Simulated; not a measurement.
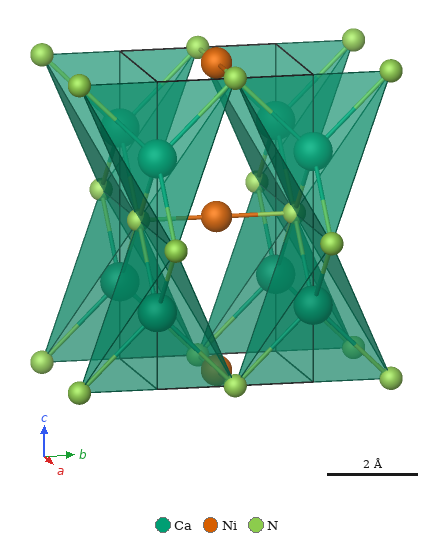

*The structure as given in the input (polyhedral view of the cell of the calculation, seen slightly off an axis; polyhedra are completed across the faces of the cell). An atom can appear more than once, as a periodic image.*

Run report: CaNiN, single-point calculation (part 1 of 2)

The run: single-point calculation of CaNiN (P4₂/mmc, 6 atoms in the cell). Method and program: DFT r2SCAN, scalar-relativistic, plane waves, PAW, spin-polarised.

The structure derives from an entry of the Crystallography Open Database. It belongs to a series of runs on one base structure; here: large parallel starting moments. Figures and captions count atoms from 1; the log counts them from 0 in places.

**Log**
```
Engine: dft, x86_64-unknown-linux-gnu
Pseudopotentials: kind: paw
Pseudopotential: Ca, paw, valence charge 10, recommended cutoff 500 eV (meta_gga), Ca.paw
Pseudopotential: Ni, paw, valence charge 18, recommended cutoff 500 eV (meta_gga), Ni.paw
Pseudopotential: N, paw, valence charge 5, recommended cutoff 500 eV (meta_gga), N.paw
Functional definition: r2SCAN
  parameter k0 = 0.174
  parameter k1 = 0.065
  parameter a1 = 4.9479
  exchange = r2scan_x(k0 = k0, k1 = k1, a1 = a1)
  correlation = r2scan_c
Crystal: 6 atoms, lattice volume = 89.883 Å³
Basis set: ecut = 500 eV, 2321 PW (Γ), exchange–correlation on 108×108×216 points (64 copies of the dense FFT grid, shifted against one another)
Bands: 44, of which v1, the nominal top of the filled ones, is band 33 counted from 1 (32 counted from 0)
Symmetry: 16 space group operations
Space group: P42/mmc (ITA 131), of the structure as read, at distance tolerance 4.5e-5 Å
Magnetic group: BNS 131.435 (UNI 1095), of the structure as read, at distance tolerance 4.5e-5 Å
k-points: 84 of 600
Non-local potential: Ca, projectors of the file, l = 0: 3, l = 1: 2, l = 2: 2
Non-local potential: Ni, projectors of the file, l = 0: 3, l = 1: 2, l = 2: 3, l = 3: 1
Non-local potential: N, projectors of the file, l = 0: 2, l = 1: 2, l = 2: 1
PAW form: soft (Blöchl's): semilocal exchange-correlation on the pseudo side does not see the compensation charge
PAW frozen core: Ca, regenerated for the run's functional (the file was generated under x = pbe(κ = 0.804, μ = 0.2195149727645171), c = pbe(β = 0.06672455060314922))
PAW frozen core: Ni, regenerated for the run's functional (the file was generated under x = pbe(κ = 0.804, μ = 0.2195149727645171), c = pbe(β = 0.06672455060314922))
PAW frozen core: N, regenerated for the run's functional (the file was generated under x = pbe(κ = 0.804, μ = 0.2195149727645171), c = pbe(β = 0.06672455060314922))
PAW one-centre angular grid: Ca, 302 points (default); XC on 160 Gauss nodes
PAW one-centre angular grid: Ni, 590 points (default); XC on 160 Gauss nodes
PAW one-centre angular grid: N, 302 points (default); XC on 160 Gauss nodes
Initial density: superposition of atomic densities (chi_scale 0.1, normalization cell, long waves kept (reshape's long-wave potential 0.00 eV rms))
Starting moments: Σ|m| = 7 μB on 2 of 6 sites
Initial wavefunctions: pseudopotential atomic-orbital guess
Functional: x = r2scan, c = r2scan; τ floored in thin density (d = 2e-4 eV/Å³)
SCF iter   1: F=-16103.401708 eV  HF=-16104.655789 eV  |F-HF|=1.25e0  |Δ(HF+E_count)|=         —  Δρ=1.45e-1 (↑1.45e-1 ↓1.02e-1)  dr2=4.98e0  dr2_τ=1.90e-1  dr2_m=1.14e1  M=2.354 μB ∫|m|=3.847 μB  β_m=0.30  ethr=3.10e-3  ⟨swp⟩=9.7  Hψ=37421  notcnv=0  defer=1
preconditioner: auto → Kerker (q_TF=auto, 2.591 Å⁻¹)  [metal: Δε(μ)=0.001 eV  Ē_g=13.248 eV  σ=0.100 eV  W_gap=0.01  n_scr=28 (ndim 8)  ℏωp=26.6 eV  f_vac=0.000  D(μ)=4.57/eV (n_scr^D=38)]
spin=Collinear: Kerker preconditioning applied to the charge; magnetization (m = ρ↑ − ρ↓) channel mixes plain (no charge-response kernel on spin).
SCF iter   2: F=-16106.560447 eV  HF=-16105.961273 eV  |F-HF|=5.99e-1  |Δ(HF+E_count)|=    1.31e0  Δρ=1.40e-1 (↑9.00e-2 ↓1.40e-1)  dr2=2.49e0  dr2_τ=6.68e-2  dr2_m=1.04e1  M=2.000 μB ∫|m|=2.979 μB  β_m=0.30  ethr=3.10e-3  ⟨swp⟩=2.8  Hψ=13959  notcnv=0  defer=850  κ⁻¹=1.0e0(r=1)
SCF iter   3: F=-16107.498110 eV  HF=-16106.744213 eV  |F-HF|=7.54e-1  |Δ(HF+E_count)|=   7.83e-1  Δρ=9.51e-2 (↑7.34e-2 ↓9.51e-2)  dr2=1.13e0  dr2_τ=2.66e-2  dr2_m=5.50e0  M=2.000 μB ∫|m|=2.946 μB  β_m=0.30  ethr=3.10e-3  ⟨swp⟩=2.1  Hψ=10449  notcnv=0  defer=844  κ⁻¹=1.2e-2(r=2)
SCF iter   4: F=-16107.538351 eV  HF=-16107.290085 eV  |F-HF|=2.48e-1  |Δ(HF+E_count)|=   5.46e-1  Δρ=6.94e-2 (↑6.94e-2 ↓4.90e-2)  dr2=3.27e-1  dr2_τ=1.54e-2  dr2_m=2.86e0  M=2.000 μB ∫|m|=2.954 μB  β_m=0.30  ethr=1.71e-3  ⟨swp⟩=3.0  Hψ=13894  notcnv=0  defer=880  κ⁻¹=8.0e-4(r=3)
SCF iter   5: F=-16107.833952 eV  HF=-16107.588423 eV  |F-HF|=2.46e-1  |Δ(HF+E_count)|=   2.98e-1  Δρ=5.68e-2 (↑4.38e-2 ↓5.68e-2)  dr2=2.13e-1  dr2_τ=1.26e-2  dr2_m=2.06e0  M=2.000 μB ∫|m|=2.758 μB  β_m=0.30  ethr=4.96e-4  ⟨swp⟩=2.3  Hψ=12691  notcnv=0  defer=881  κ⁻¹=4.2e-4(r=4)
SCF iter   6: F=-16107.969177 eV  HF=-16107.766037 eV  |F-HF|=2.03e-1  |Δ(HF+E_count)|=   1.78e-1  Δρ=3.83e-2 (↑3.64e-2 ↓3.83e-2)  dr2=2.64e-2  dr2_τ=5.10e-3  dr2_m=1.14e0  M=1.998 μB ∫|m|=2.722 μB  β_m=0.30  ethr=3.23e-4  ⟨swp⟩=1.9  Hψ=9312  notcnv=0  defer=881  κ⁻¹=3.2e-4(r=5)
SCF iter   7: F=-16108.002501 eV  HF=-16107.884146 eV  |F-HF|=1.18e-1  |Δ(HF+E_count)|=   1.18e-1  Δρ=2.92e-2 (↑2.92e-2 ↓2.82e-2)  dr2=2.73e-3  dr2_τ=3.10e-3  dr2_m=6.77e-1  M=1.992 μB ∫|m|=2.667 μB  β_m=0.30  ethr=4.01e-5  ⟨swp⟩=2.2  Hψ=12637  notcnv=0  defer=889  κ⁻¹=6.2e-6(r=6)
SCF iter   8: F=-16108.020273 eV  HF=-16107.950332 eV  |F-HF|=6.99e-2  |Δ(HF+E_count)|=   6.62e-2  Δρ=2.43e-2 (↑2.20e-2 ↓2.43e-2)  dr2=6.45e-3  dr2_τ=2.08e-3  dr2_m=4.42e-1  M=1.973 μB ∫|m|=2.601 μB  β_m=1.20  ethr=4.13e-6  ⟨swp⟩=2.1  Hψ=13298  notcnv=0  defer=889
Mixer restart at iter 8: flushing history
spin-set hold released at iteration 8 (site moments contracting): the magnetisation degrees of freedom join the quasi-Newton model from the next iteration; the mixer history was flushed
SCF iter   9: F=-16108.028644 eV  HF=-16107.699038 eV  |F-HF|=3.30e-1  |Δ(HF+E_count)|=   2.51e-1  Δρ=2.86e-3 (↑2.86e-3 ↓2.48e-3)  dr2=3.84e-3  dr2_τ=3.82e-4  dr2_m=5.33e-3  M=1.976 μB ∫|m|=2.611 μB  β_m=1.20  ethr=4.13e-6  ⟨swp⟩=3.0  Hψ=15171  notcnv=0  defer=887  κ⁻¹=1.0e0(r=1)
SCF iter  10: F=-16108.040874 eV  HF=-16107.897148 eV  |F-HF|=1.44e-1  |Δ(HF+E_count)|=   1.98e-1  Δρ=2.57e-3 (↑1.68e-3 ↓2.57e-3)  dr2=3.44e-3  dr2_τ=4.17e-5  dr2_m=3.40e-3  M=1.965 μB ∫|m|=2.572 μB  β_m=1.20  ethr=4.13e-6  ⟨swp⟩=2.0  Hψ=13601  notcnv=0  defer=886  κ⁻¹=2.7e-3(r=2)
SCF iter  11: F=-16108.051640 eV  HF=-16107.970387 eV  |F-HF|=8.13e-2  |Δ(HF+E_count)|=   7.32e-2  Δρ=2.13e-3 (↑1.72e-3 ↓2.13e-3)  dr2=2.49e-3  dr2_τ=5.58e-6  dr2_m=2.77e-3  M=1.938 μB ∫|m|=2.497 μB  β_m=1.20  ethr=4.13e-6  ⟨swp⟩=2.0  Hψ=13113  notcnv=0  defer=887  κ⁻¹=3.1e-4(r=3)
SCF iter  12: F=-16108.063032 eV  HF=-16108.033637 eV  |F-HF|=2.94e-2  |Δ(HF+E_count)|=   6.32e-2  Δρ=1.88e-3 (↑1.62e-3 ↓1.88e-3)  dr2=1.74e-3  dr2_τ=1.50e-5  dr2_m=2.28e-3  M=1.865 μB ∫|m|=2.343 μB  β_m=1.20  ethr=3.77e-6  ⟨swp⟩=2.1  Hψ=14008  notcnv=0  defer=884  κ⁻¹=8.8e-5(r=4)
SCF iter  13: F=-16108.074042 eV  HF=-16108.067198 eV  |F-HF|=6.84e-3  |Δ(HF+E_count)|=   3.36e-2  Δρ=1.28e-3 (↑1.28e-3 ↓8.48e-4)  dr2=8.06e-4  dr2_τ=1.35e-5  dr2_m=6.45e-4  M=1.694 μB ∫|m|=2.054 μB  β_m=1.20  ethr=2.64e-6  ⟨swp⟩=2.6  Hψ=14240  notcnv=0  defer=885  κ⁻¹=6.7e-5(r=5)
SCF iter  14: F=-16108.073412 eV  HF=-16108.063350 eV  |F-HF|=1.01e-2  |Δ(HF+E_count)|=   3.85e-3  Δρ=8.31e-4 (↑5.87e-4 ↓8.31e-4)  dr2=8.86e-4  dr2_τ=2.53e-6  dr2_m=2.80e-4  M=1.702 μB ∫|m|=2.092 μB  β_m=1.20  ethr=1.22e-6  ⟨swp⟩=2.0  Hψ=12956  notcnv=0  defer=885  κ⁻¹=5.9e-5(r=6)
SCF iter  15: F=-16108.075761 eV  HF=-16108.072094 eV  |F-HF|=3.67e-3  |Δ(HF+E_count)|=   8.74e-3  Δρ=1.98e-3 (↑7.80e-4 ↓1.98e-3)  dr2=1.21e-3  dr2_τ=1.65e-5  dr2_m=1.18e-3  M=1.571 μB ∫|m|=1.864 μB  β_m=1.20  ethr=1.22e-6  ⟨swp⟩=3.0  Hψ=16637  notcnv=0  defer=885  κ⁻¹=3.1e-5(r=7)
SCF iter  16: F=-16108.075753 eV  HF=-16108.071215 eV  |F-HF|=4.54e-3  |Δ(HF+E_count)|=   8.79e-4  Δρ=1.10e-3 (↑3.69e-4 ↓1.10e-3)  dr2=8.58e-4  dr2_τ=3.75e-6  dr2_m=1.76e-4  M=1.584 μB ∫|m|=1.875 μB  β_m=1.20  ethr=1.22e-6  ⟨swp⟩=2.0  Hψ=12198  notcnv=0  defer=883  κ⁻¹=2.6e-5(r=8)
SCF iter  17: F=-16108.076592 eV  HF=-16108.075063 eV  |F-HF|=1.53e-3  |Δ(HF+E_count)|=   3.85e-3  Δρ=6.32e-4 (↑2.97e-4 ↓6.32e-4)  dr2=2.60e-4  dr2_τ=1.20e-6  dr2_m=7.76e-5  M=1.588 μB ∫|m|=1.893 μB  β_m=1.20  ethr=1.22e-6  ⟨swp⟩=2.0  Hψ=12700  notcnv=0  defer=883  κ⁻¹=3.7e-4(r=8)
SCF iter  18: F=-16108.076847 eV  HF=-16108.076615 eV  |F-HF|=2.32e-4  |Δ(HF+E_count)|=   1.55e-3  Δρ=4.05e-4 (↑1.15e-4 ↓4.05e-4)  dr2=7.80e-5  dr2_τ=6.47e-7  dr2_m=3.42e-5  M=1.605 μB ∫|m|=1.943 μB  β_m=1.20  ethr=3.94e-7  ⟨swp⟩=2.8  Hψ=13842  notcnv=0  defer=881  κ⁻¹=3.1e-4(r=8)
SCF iter  19: F=-16108.076898 eV  HF=-16108.076729 eV  |F-HF|=1.69e-4  |Δ(HF+E_count)|=   1.14e-4  Δρ=2.65e-4 (↑8.99e-5 ↓2.65e-4)  dr2=3.12e-5  dr2_τ=1.65e-7  dr2_m=1.55e-5  M=1.601 μB ∫|m|=1.936 μB  β_m=1.20  ethr=1.18e-7  ⟨swp⟩=2.0  Hψ=11541  notcnv=0  defer=868  κ⁻¹=2.2e-4(r=8)
SCF iter  20: F=-16108.076926 eV  HF=-16108.076906 eV  |F-HF|=2.08e-5  |Δ(HF+E_count)|=   1.77e-4  Δρ=1.10e-4 (↑1.10e-4 ↓1.10e-4)  dr2=5.22e-6  dr2_τ=1.61e-7  dr2_m=8.33e-6  M=1.592 μB ∫|m|=1.917 μB  β_m=1.20  ethr=4.72e-8  ⟨swp⟩=2.2  Hψ=12156  notcnv=0  defer=868  κ⁻¹=1.3e-4(r=8)
SCF iter  21: F=-16108.076936 eV  HF=-16108.076937 eV  |F-HF|=8.73e-7  |Δ(HF+E_count)|=   3.16e-5  Δρ=1.11e-4 (↑4.86e-5 ↓1.11e-4)  dr2=5.93e-6  dr2_τ=6.16e-8  dr2_m=1.94e-6  M=1.600 μB ∫|m|=1.928 μB  β_m=1.20  ethr=7.92e-9  ⟨swp⟩=2.5  Hψ=12429  notcnv=0  defer=868  κ⁻¹=2.8e-5(r=8)
SCF iter  22: F=-16108.076935 eV  HF=-16108.076923 eV  |F-HF|=1.24e-5  |Δ(HF+E_count)|=   1.41e-5  Δρ=6.42e-5 (↑3.06e-5 ↓6.42e-5)  dr2=1.45e-6  dr2_τ=1.25e-8  dr2_m=1.49e-6  M=1.596 μB ∫|m|=1.922 μB  β_m=1.20  ethr=7.92e-9  ⟨swp⟩=2.0  Hψ=12220  notcnv=0  defer=868  κ⁻¹=4.5e-5(r=8)
SCF iter  23: F=-16108.076939 eV  HF=-16108.076936 eV  |F-HF|=3.13e-6  |Δ(HF+E_count)|=   1.30e-5  Δρ=1.83e-5 (↑1.52e-5 ↓1.83e-5)  dr2=1.30e-7  dr2_τ=1.59e-9  dr2_m=1.54e-7  M=1.600 μB ∫|m|=1.930 μB  β_m=1.20  ethr=2.20e-9  ⟨swp⟩=2.9  Hψ=13553  notcnv=0  defer=868  κ⁻¹=9.5e-5(r=8)
SCF iter  24: F=-16108.076939 eV  HF=-16108.076937 eV  |F-HF|=2.23e-6  |Δ(HF+E_count)|=   1.07e-6  Δρ=1.10e-5 (↑1.10e-5 ↓6.99e-6)  dr2=5.74e-8  dr2_τ=6.96e-10  dr2_m=4.02e-8  M=1.600 μB ∫|m|=1.929 μB  β_m=1.20  ethr=1.52e-10  ⟨swp⟩=14.6  Hψ=55668  notcnv=0  κ⁻¹=1.1e-5(r=8)
SCF iter  25: F=-16108.076940 eV  HF=-16108.076940 eV  |F-HF|=2.59e-7  |Δ(HF+E_count)|=   2.37e-6  Δρ=6.03e-6 (↑6.03e-6 ↓3.48e-6)  dr2=4.34e-8  dr2_τ=2.21e-10  dr2_m=3.45e-9  M=1.599 μB ∫|m|=1.928 μB  β_m=1.20  ethr=8.70e-11  ⟨swp⟩=9.4  Hψ=51753  notcnv=0  κ⁻¹=6.5e-6(r=8)
SCF iter  26: F=-16108.076940 eV  HF=-16108.076940 eV  |F-HF|=5.64e-8  |Δ(HF+E_count)|=   2.56e-7  Δρ=2.41e-6 (↑2.41e-6 ↓1.71e-6)  dr2=5.76e-9  dr2_τ=4.80e-11  dr2_m=4.79e-10  M=1.599 μB ∫|m|=1.928 μB  ethr=6.58e-11  ⟨swp⟩=8.7  Hψ=46534  notcnv=0
SCF 1 converged in 26 iterations: F = -16108.076940 eV  dr2 = 5.76e-9
  greatest PAW one-centre occupation: 1.002 electrons in one spin orbital (limit 2), on the Ni atom at site 3 (counted from 0), in its partial waves of l = 1
```

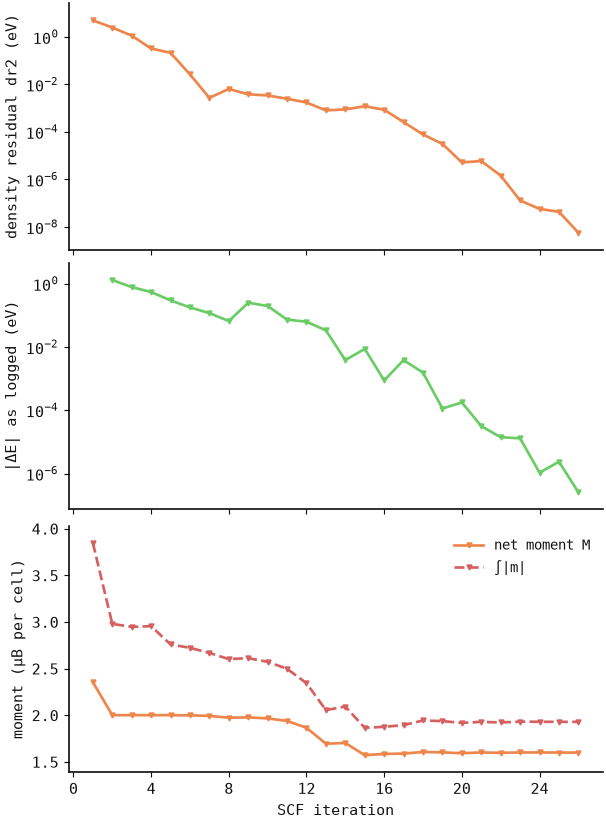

*Convergence of the self-consistent field: density residual dr2, size of the energy change and magnetic moment against the SCF iteration.*

The residual comes down, with one marked jump up, by a factor of about 2.5, at step 8. The net moment goes from 2.4 to 1.6 μB per cell.

Time and hardware: the r2SCAN single point behind this (6 atoms in its input) took 2.1 min of wall time on one thread of Intel Xeon Platinum 8581C (Emerald Rapids), with a peak memory of 0.92 GiB. Launch command: `dft run input.yaml --threads 1 --pin off --max-ram 2560MiB --backend cpu --events-out ev --progress --plain --runs-dir out`. The host was shared, so the time is rough. The program was a development build.
